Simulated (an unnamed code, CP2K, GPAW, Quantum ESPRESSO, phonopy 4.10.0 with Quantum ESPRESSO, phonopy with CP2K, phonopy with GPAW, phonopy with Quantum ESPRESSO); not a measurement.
## GaP (F-43m): zone-centre modes from displaced atoms

Aim: the zone-centre modes of GaP (F-43m) from the forces on displaced atoms, in more than one program.

Program: Quantum ESPRESSO 7.5. Level of theory: DFT PBE, scalar-relativistic, plane waves, PseudoDojo norm-conserving pseudopotentials (first level). Results are calculated unless marked as measured.

**1. Starting point**

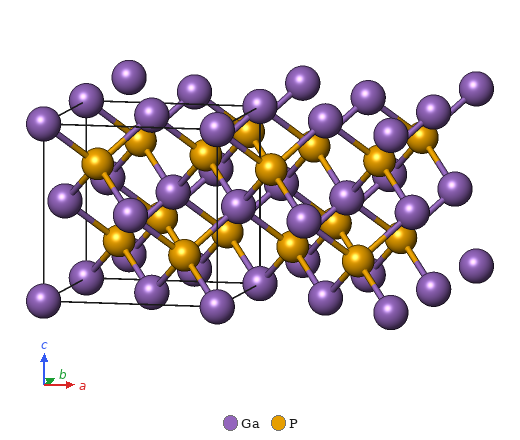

The cell as given, slightly off an axis (gallium purple, phosphorus orange). 2×2×1 cells are drawn. This picture shows the conventional cell, with its axes. Bonds to atoms that aren't drawn are left out. Some periodic images of atoms are drawn too.

**2. A first look**

A cheap run with smearing and empty bands tells whether the crystal has a gap, which sets the smearing width and the k meshes later on.

This step: DFT PBE, scalar-relativistic, plane waves, PAW; PAW set soft_1 (unnamed code).

input.yaml reads:

```yaml
crystal:
  lattice:
    - [0.0, 2.72525, 2.72525]
    - [2.72525, 0.0, 2.72525]
    - [2.72525, 2.72525, 0.0]
  atoms:
    - { symbol: Ga, position: [0.0, 0.0, 0.0] }
    - { symbol: P, position: [0.25, 0.25, 0.25] }
kpoints:
  mp_grid: { grid: [6, 6, 6] }
hamiltonian:
  xc: pbe
  pseudopotentials: { kind: paw, paw: { folder: soft_1 } }
scf:
  occupations: { method: gaussian, width: 0.1 }
output:
  forces: true
  stress: true
  eigenvalues: true
```

Started as:

```
dft run input.yaml --threads 4 --pin off --max-ram 9216MiB --backend cpu --events-out ev --progress --plain --runs-dir out
```

Numbers of over 12 decimals in the logs are rounded to 6 here.

The log of the run:

```text
Engine: dft, aarch64-unknown-linux-gnu
Pseudopotentials: kind: paw
Pseudopotential: Ga, paw, valence charge 13, recommended cutoff 420 eV (normal), soft_1/Ga.paw
Pseudopotential: P, paw, valence charge 5, recommended cutoff 420 eV (normal), soft_1/P.paw
Functional definition: PBE
  parameter kappa = 0.804
  parameter beta = 0.066725
  exchange = pbe_x(kappa = kappa, mu = beta*pi^2/3)
  correlation = pbe_c(beta = beta)
Crystal: 2 atoms, lattice volume = 40.481 Å³
Basis set: ecut = 420 eV, 749 PW (Γ), exchange–correlation on 54×54×54 points (8 copies of the dense FFT grid, shifted against one another)
Bands: 13, of which v1, the nominal top of the filled ones, is band 9 counted from 1 (8 counted from 0)
Symmetry: 24 space group operations
Space group: F-43m (ITA 216), of the structure as read, at distance tolerance 3.4e-5 Å
k-points: 16 of 216 (time reversal used)
[...]
E_aug_tail   = -0.000212  (compensation charges beyond the density's cutoff)
  E_ewald      = -1312.644944
  E_smearing   = -0.000000  (= −TS)
  E_closure    = 0.000000  (closes the sum)
  Σ components = -4539.539193   (vs F -4539.539193, Δ=0.00e0)
--- Forces (eV/Å), atoms counted from 1 ---
  atom   1  Ga    -0.00000000     0.00000000     0.00000000
  atom   2  P     -0.00000000     0.00000000     0.00000000
  max |Σ_I F_I| component: 3.19e-16 eV/Å
--- Stress (GPa, compression-positive) ---
        2.554168       0.000000      -0.000000
        0.000000       2.554168       0.000000
        0.000000       0.000000       2.554168
  P = ⅓ Tr σ = 2.5542 GPa (25.542 kbar)
--- Band table (eV; the first three rows and the last of 16) ---
  k-point 0: bands = [... 5 lower, -5.4139, 7.0788, 7.0788, 7.0788, 8.9069, 10.9607, 10.9607, 10.9607]
  k-point 1: bands = [... 5 lower, -5.0574, 4.6919, 6.7077, 6.7077, 9.4924, 11.5091, 11.5091, 12.1044]
  k-point 2: bands = [... 5 lower, -4.1096, 1.8715, 6.1715, 6.1715, 8.9772, 11.8859, 11.8859, 14.6761]
  k-point 15: bands = [... 5 lower, -2.3773, 0.4726, 3.7027, 3.8151, 10.5542, 10.7246, 14.6266, 14.6495]
[key lines of the parts left out:]
SCF converged after 7 iterations
Free energy (F): -4539.539193 eV
Fermi energy:    7.904013 eV
```

Run time: 0.51 s. Hardware: 4 threads of Arm Neoverse V1, shared host; peak memory 0.26 GiB; 1.3 s of CPU time.

Numbers from this step:

```yaml
pressure: 2.554 GPa
gap_on_the_k_mesh: 1.651 eV
volume_per_atom: 20.24 Å³
```

A gap of 1.7 eV opens on this mesh, so the crystal is taken as an insulator; the start stands at 2.6 GPa.

**3. The level's own cell, Quantum ESPRESSO PBE**

A level has its own equilibrium cell, which is sought here; levels that aren't relaxed below take the first one's cell. Plane waves with PseudoDojo NC potentials: the basis doesn't move with the atoms and converges with the cutoff.

This step: DFT PBE, scalar-relativistic, plane waves, PseudoDojo norm-conserving pseudopotentials (Quantum ESPRESSO 7.5).

relax.py reads:

```python
import os
import numpy as np
from ase.io import read, write
from ase.calculators.espresso import Espresso, EspressoProfile
from ase.constraints import FixSymmetry
from ase.optimize import BFGS
from ase.filters import FrechetCellFilter

def calculator(label):
    return Espresso(profile=EspressoProfile(command='mpirun -n 4 pw.x -nk 4', pseudo_dir=os.path.abspath('pseudo')), directory=label,
                    pseudopotentials={'Ga': 'Ga.upf', 'P': 'P.upf'}, kpts=(8, 8, 8),
                    input_data=dict(ecutwfc=84.0, ecutrho=336.0, occupations='smearing', smearing='gaussian', degauss=0.002, conv_thr=1e-10,
                                    mixing_beta=0.7, electron_maxstep=200, tprnfor=True, tstress=True, disk_io='none'))

atoms = read('POSCAR')
atoms.set_constraint(FixSymmetry(atoms, symprec=1e-3))
atoms.calc = calculator('relax')
opt = BFGS(FrechetCellFilter(atoms), trajectory='relax.traj')
if not opt.run(fmax=0.002, steps=80):
    raise RuntimeError('relaxation not converged')
print('cell', atoms.cell.cellpar().round(4), 'volume per atom', round(atoms.get_volume() / len(atoms), 4))
```

POSCAR reads:

```
Ga P 
 1.0000000000000000
     0.0000000000000000    2.7252500000000000    2.7252500000000000
     2.7252500000000000    0.0000000000000000    2.7252500000000000
     2.7252500000000000    2.7252500000000000    0.0000000000000000
 Ga  P  
   1   1
Direct
  0.0000000000000000  0.0000000000000000 -0.0000000000000000
  0.2500000000000000  0.2500000000000000  0.2500000000000000
```

Started as:

```
python relax.py
```

The log of the run:

```text
[clock times left out]
Step          Energy          fmax
BFGS:    0    -2270.209267        0.328674
BFGS:    1    -2270.213382        0.253123
BFGS:    2    -2270.219577        0.009945
BFGS:    3    -2270.219587        0.000288
cell [ 3.8949  3.8949  3.8949 60.     60.     60.    ] volume per atom 20.8903
```

Hardware: 4 MPI ranks.

The steps of the relaxation:

```tsv
step	energy less that of the first step (eV)	volume (Å³)
1	0.0000	40.48
2	-0.0041	40.77
3	-0.0103	41.74
4	-0.0103	41.78
```

```tsv
conventional cell, symmetrised	before	after	change
a (Å)	5.451	5.508	+1.1 %
b (Å)	5.451	5.508	+1.1 %
c (Å)	5.451	5.508	+1.1 %
volume (Å³/atom)	20.24	20.89	+3.2 %
```

The relaxed structure:

```cif
data_structure
_symmetry_space_group_name_H-M 'P 1'
_symmetry_Int_Tables_number 1
_cell_length_a 3.8949
_cell_length_b 3.8949
_cell_length_c 3.8949
_cell_angle_alpha 60.000
_cell_angle_beta 60.000
_cell_angle_gamma 60.000
_cell_volume 41.78
loop_
_atom_site_label
_atom_site_type_symbol
_atom_site_fract_x
_atom_site_fract_y
_atom_site_fract_z
_atom_site_occupancy
Ga1 Ga 0.00000 0.00000 0.00000 1
P2 P 0.25000 0.25000 0.25000 1
```

Worked out from the results:

| Property | Result |
| --- | --- |
| volume per atom | 20.89 Å³ |

The cutoff is raised for this step, since the stress converges more slowly than the forces and a low one would shrink the cell.

**4. Displaced cells, Quantum ESPRESSO PBE (own cell)**

At the zone centre all cells move alike, so single atoms of the unit cell are moved, by 0.01 Å along the few directions that symmetry leaves unlike.

forces.py reads:

```python
import os
import numpy as np
from ase.io import read, write
from ase.calculators.espresso import Espresso, EspressoProfile
from glob import glob

def calculator(label):
    return Espresso(profile=EspressoProfile(command='mpirun -n 4 pw.x -nk 4', pseudo_dir=os.path.abspath('pseudo')), directory=label,
                    pseudopotentials={'Ga': 'Ga.upf', 'P': 'P.upf'}, kpts=(8, 8, 8),
                    input_data=dict(ecutwfc=72.0, ecutrho=288.0, occupations='smearing', smearing='gaussian', degauss=0.002, conv_thr=1e-10,
                                    mixing_beta=0.7, electron_maxstep=200, tprnfor=True, tstress=False, disk_io='none'))

forces = []
for name in sorted(glob('POSCAR-*')):
    atoms = read(name, format='vasp')
    atoms.calc = calculator(name.replace('POSCAR', 'disp'))
    forces.append(atoms.get_forces())
    print(name, 'energy', round(atoms.get_potential_energy(), 6), 'eV  largest force', round(float(abs(forces[-1]).max()), 5), 'eV/A', flush=True)
np.save('forces.npy', np.array(forces))
```

POSCAR reads:

```
Ga P 
 1.0000000000000000
     0.0000000000000000    2.7541119999999997    2.7541120000000001
     2.7541120000000001    0.0000000000000000    2.7541119999999992
     2.7541120000000001    2.7541119999999992    0.0000000000000000
 Ga  P  
   1   1
Direct
  0.0000000000000000  0.0000000000000000  0.0000000000000000
  0.2500000000000000  0.2500000000000001  0.2500000000000000
```

displace.py reads:

```python
import phonopy
from phonopy.interface.calculator import read_crystal_structure, write_supercells_with_displacements

cell, info = read_crystal_structure('POSCAR', interface_mode='vasp')
ph = phonopy.Phonopy(cell, supercell_matrix=[1, 1, 1], primitive_matrix='P')
ph.generate_displacements(distance=0.01)
write_supercells_with_displacements('vasp', ph.supercell, ph.supercells_with_displacements)
ph.save('phonopy_disp.yaml')
print(len(ph.supercells_with_displacements), 'displaced supercells of', len(ph.supercell), 'atoms')
```

Started as:

```
python displace.py
python forces.py
```

The log of the run:

```text
POSCAR-001 energy -2270.206572 eV  largest force 0.06637 eV/A
POSCAR-002 energy -2270.206572 eV  largest force 0.06636 eV/A
```

The largest force component is 0.066 eV/Å.

**5. Force constants by phonopy, Quantum ESPRESSO PBE (own cell)**

Forces over shifts give the constants, symmetry fills in the rest, and the drift of the forces is removed so that the acoustic modes vanish at Γ.

phonons.py reads:

```python
import numpy as np
import phonopy

ph = phonopy.load('phonopy_disp.yaml', produce_fc=False, is_nac=False)
f = np.load('forces.npy')
ph.forces = f - f.mean(axis=1, keepdims=True)
ph.produce_force_constants()
ph.symmetrize_force_constants()
ph.run_qpoints([[0, 0, 0]])
print('THz', np.round(ph.qpoints.frequencies[0], 3))
ph.set_irreps([0, 0, 0], degeneracy_tolerance=0.05)
ph.show_irreps()
```

Started as:

```
python phonons.py
```

The log of the run:

```text
THz [ 0.     0.     0.    10.342 10.342 10.342]

-------------------------------
  Irreducible representations
-------------------------------
q-point: [0. 0. 0.]
Point group: -43m
Point group at q-point: -43m

Original rotation matrices:

     1         2         3         4         5         6
 --------  --------  --------  --------  --------  --------
  1  0  0   0  1  0   0  0  1  -1 -1 -1  -1 -1 -1   1  0  0
  0  1  0   0  0  1  -1 -1 -1   1  0  0   0  0  1  -1 -1 -1
  0  0  1  -1 -1 -1   1  0  0   0  1  0   0  1  0   0  0  1

     7         8         9        10        11        12
 --------  --------  --------  --------  --------  --------
  0  1  0   0  0  1  -1 -1 -1   1  0  0   0  1  0   0  0  1
  1  0  0   0  1  0   1  0  0   0  1  0   0  0  1  -1 -1 -1
 -1 -1 -1   1  0  0   0  0  1  -1 -1 -1   1  0  0   0  1  0

    13        14        15        16        17        18
 --------  --------  --------  --------  --------  --------
  1  0  0   0  1  0   0  0  1  -1 -1 -1   0  1  0   0  0  1
 -1 -1 -1   1  0  0   0  1  0   0  0  1  -1 -1 -1   1  0  0
  0  1  0   0  0  1  -1 -1 -1   1  0  0   0  0  1  -1 -1 -1

    19        20        21        22        23        24
 --------  --------  --------  --------  --------  --------
 -1 -1 -1   1  0  0   0  0  1  -1 -1 -1   1  0  0   0  1  0
  0  1  0   0  0  1   1  0  0   0  1  0   0  0  1  -1 -1 -1
  1  0  0   0  1  0   0  1  0   0  0  1  -1 -1 -1   1  0  0

Transformation matrix:

 0.000  0.500  0.500
-0.500 -0.500  0.000
 0.500 -0.000  0.500

Rotation matrices after transformation matrix:

     E        S4        C2        S4        C2        sgd
 --------  --------  --------  --------  --------  --------
  1  0  0   0  1  0  -1  0  0   0 -1  0   1  0  0   0  1  0
  0  1  0  -1  0  0   0 -1  0   1  0  0   0 -1  0   1  0  0
  0  0  1   0  0 -1   0  0  1   0  0 -1   0  0 -1   0  0  1

    C2        sgd       C3        sgd       C3        S4
 --------  --------  --------  --------  --------  --------
 -1  0  0   0 -1  0   0  0  1   0  0 -1   0  0  1   0  0 -1
  0  1  0  -1  0  0   1  0  0   0  1  0  -1  0  0   0 -1  0
  0  0 -1   0  0  1   0  1  0  -1  0  0   0 -1  0   1  0  0

    C3        sgd       C3        S4        C3        S4
 --------  --------  --------  --------  --------  --------
  0  0 -1   0  0  1   0  0 -1   0  0  1   0  1  0  -1  0  0
  1  0  0   0  1  0  -1  0  0   0 -1  0   0  0  1   0  0 -1
  0 -1  0   1  0  0   0  1  0  -1  0  0   1  0  0   0  1  0

    C3        sgd       C3        sgd       C3        S4
 --------  --------  --------  --------  --------  --------
  0 -1  0   1  0  0   0 -1  0   1  0  0   0  1  0  -1  0  0
  0  0  1   0  0 -1   0  0 -1   0  0  1   0  0 -1   0  0  1
 -1  0  0   0 -1  0   1  0  0   0  1  0  -1  0  0   0 -1  0

Character table:

  1 (  -0.000): T2
    ( 3,   0.0) ( 1, 180.0) ( 1, 180.0) ( 1, 180.0) ( 1, 180.0) ( 1,   0.0)
    ( 1, 180.0) ( 1,   0.0) ( 0,   0.0) ( 1,   0.0) ( 0,   0.0) ( 1, 180.0)
    ( 0,   0.0) ( 1,   0.0) ( 0,   0.0) ( 1, 180.0) ( 0,   0.0) ( 1, 180.0)
    ( 0,   0.0) ( 1,   0.0) ( 0,   0.0) ( 1,   0.0) ( 0,   0.0) ( 1, 180.0)

  4 (  10.342): T2
    ( 3,   0.0) ( 1, 180.0) ( 1, 180.0) ( 1, 180.0) ( 1, 180.0) ( 1,   0.0)
    ( 1, 180.0) ( 1,   0.0) ( 0,   0.0) ( 1,   0.0) ( 0,   0.0) ( 1, 180.0)
    ( 0,   0.0) ( 1,   0.0) ( 0,   0.0) ( 1, 180.0) ( 0,   0.0) ( 1, 180.0)
    ( 0,   0.0) ( 1,   0.0) ( 0,   0.0) ( 1,   0.0) ( 0,   0.0) ( 1, 180.0)
```

Worked out from the results:

- highest optical zone-centre mode (no LO-TO term): 345.0 cm⁻¹
- lowest optical zone-centre mode: 345.0 cm⁻¹

No LO-TO term; unit eigenvectors of the mass-weighted matrix. The modes at Γ (shares of kinetic energy by element, %):

```tsv
mode	frequency (cm⁻¹)	symmetry	Ga %	P %
1	0.0	T2	69	31
2	0.0	T2	69	31
3	0.0	T2	69	31
4	345.0	T2	31	69
5	345.0	T2	31	69
6	345.0	T2	31	69
```

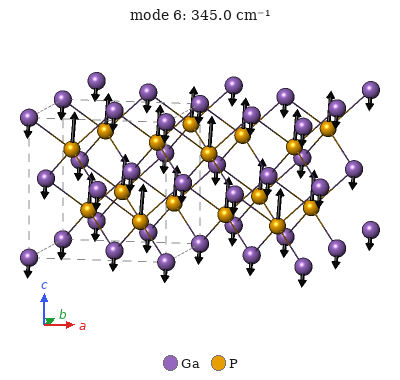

Displacement patterns of mode 6 at Γ; arrows are exaggerated. Bonds to atoms that aren't drawn are left out. 2×2×1 conventional cells are drawn. Some periodic images of atoms are drawn too.

The lowest optical mode at Γ lies at 345 cm⁻¹.

**6. Relaxing the cell, GPAW PBE**

A level has its own equilibrium cell, which is sought here; levels that aren't relaxed below take the first one's cell. Plane waves don't move with the atoms and converge with the cutoff; the PAW setups add fixed atomic parts.

This step: DFT PBE, scalar-relativistic, plane waves, GPAW PAW setups (GPAW 26.7.0).

relax.py reads:

```python
import os
import numpy as np
from ase.io import read, write
from gpaw import GPAW, PW, FermiDirac
from ase.constraints import FixSymmetry
from ase.optimize import BFGS
from ase.filters import FrechetCellFilter

def calculator(label):
    return GPAW(mode=PW(650), xc='PBE', kpts={'size': (8, 8, 8), 'gamma': True}, occupations=FermiDirac(0.01),
                convergence={'forces': 1e-4, 'density': 1e-7}, maxiter=200, txt=label + '.txt')

atoms = read('POSCAR')
atoms.set_constraint(FixSymmetry(atoms, symprec=1e-3))
atoms.calc = calculator('relax')
opt = BFGS(FrechetCellFilter(atoms), trajectory='relax.traj')
if not opt.run(fmax=0.002, steps=80):
    raise RuntimeError('relaxation not converged')
print('cell', atoms.cell.cellpar().round(4), 'volume per atom', round(atoms.get_volume() / len(atoms), 4))
```

POSCAR is that of step 4.

Started as:

```
mpirun -n 4 gpaw python relax.py
```

The log of the run:

```text
[clock times left out]
Step          Energy          fmax
BFGS:    0       -9.062885        0.209591
BFGS:    1       -9.064564        0.160165
BFGS:    2       -9.067004        0.003982
BFGS:    3       -9.067010        0.000078
cell [ 3.9202  3.9202  3.9202 60.     60.     60.    ] volume per atom 21.2999
cell [ 3.9202  3.9202  3.9202 60.     60.     60.    ] volume per atom 21.2999
cell [ 3.9202  3.9202  3.9202 60.     60.     60.    ] volume per atom 21.2999
cell [ 3.9202  3.9202  3.9202 60.     60.     60.    ] volume per atom 21.2999
```

Step by step:

```tsv
step	energy less that of the first step (eV)	volume (Å³)
1	0.0000	41.78
2	-0.0017	41.97
3	-0.0041	42.58
4	-0.0041	42.60
```

```tsv
conventional cell, symmetrised	before	after	change
a (Å)	5.508	5.544	+0.6 %
b (Å)	5.508	5.544	+0.6 %
c (Å)	5.508	5.544	+0.6 %
volume (Å³/atom)	20.89	21.30	+2.0 %
```

Final coordinates:

```
CELL_PARAMETERS angstrom
0.00000 2.77199 2.77199
2.77199 0.00000 2.77199
2.77199 2.77199 0.00000
ATOMIC_POSITIONS crystal
Ga 0.00000 0.00000 0.00000
P 0.25000 0.25000 0.25000
```

Numbers from this step:

```yaml
volume_per_atom: 21.30 Å³
```

Its volume is 2.0 % above that of the first level. The cutoff is raised for this step, since the stress converges more slowly than the forces and a low one would shrink the cell.

**7. Forces on displaced atoms, GPAW PBE (own cell)**

forces.py reads:

```python
import os
import numpy as np
from ase.io import read, write
from gpaw import GPAW, PW, FermiDirac
from glob import glob
from ase.parallel import parprint, world

def calculator(label):
    return GPAW(mode=PW(500), xc='PBE', kpts={'size': (8, 8, 8), 'gamma': True}, occupations=FermiDirac(0.01),
                convergence={'forces': 1e-4, 'density': 1e-7}, maxiter=200, txt=label + '.txt')

forces = []
for name in sorted(glob('POSCAR-*')):
    atoms = read(name, format='vasp')
    atoms.calc = calculator(name.replace('POSCAR', 'disp'))
    forces.append(atoms.get_forces())
    parprint(name, 'energy', round(atoms.get_potential_energy(), 6), 'eV  largest force', round(float(abs(forces[-1]).max()), 5), 'eV/A', flush=True)
if world.rank == 0:
    np.save('forces.npy', np.array(forces))
```

POSCAR reads:

```
Ga P 
 1.0000000000000000
     0.0000000000000000    2.7719948000000012    2.7719948000000008
     2.7719947999999999    0.0000000000000000    2.7719948000000008
     2.7719947999999999    2.7719948000000008    0.0000000000000000
 Ga  P  
   1   1
Direct
  0.0000000000000000  0.0000000000000000  0.0000000000000000
  0.2499999999999999  0.2500000000000001  0.2500000000000000
```

displace.py is that of step 4.

Started as:

```
python displace.py
mpirun -n 4 gpaw python forces.py
```

The log of the run:

```text
POSCAR-001 energy -9.065133 eV  largest force 0.06943 eV/A
POSCAR-002 energy -9.065133 eV  largest force 0.06943 eV/A
```

Hardware: 4 MPI ranks.

Worked out from the results:

```
net force left over, by displaced cell : 0, 0 eV/Å
```

The largest force component is 0.069 eV/Å.

(Part 1 of 2 ends here.)

[Host names and launcher messages were left out of these logs when they were recorded.]

[Logs are printed without paths, hosts, clocks, repeated set-up lines and the standing remarks that a program may print on its own settings, such as how far it seeks lower states.]

[Hosts, paths, dates, database ids (printed as entryN), source tags and the programs' standing remarks are cut or masked in the printed files.]
